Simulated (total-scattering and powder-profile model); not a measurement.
# Distances between atoms in NaNiO₂: the function G(r)

NaNiO₂ in the monoclinic space group C2/m, with a = 5.330 Å, b = 2.860 Å, c = 5.590 Å and β = 110.5°. G(r) = 4πr(ρ(r) − ρ₀) was simulated for X-rays from the atoms' positions and thermal motion, cut at Q = 30 Å⁻¹ as a measurement would be.

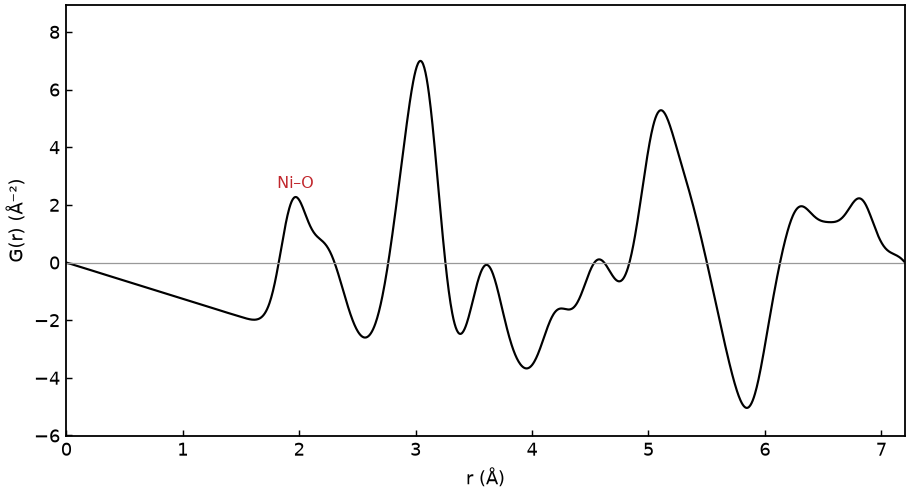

Ni–O pairs make the first peak, at 1.97 Å. In the structure Ni has four O neighbours at 1.95 Å. Ni–O pairs at 2.17 Å lie under the same peak or beside it. Next come Na–O pairs at 2.29 to 2.34 Å. Below the first distance there are no pairs, so G(r) falls along −4πρ₀r, here with ρ₀ = 0.100 atoms/Å³. With X-rays a pair counts by the product of its electrons: Ni–Ni weighs 12 times as much as O–O.
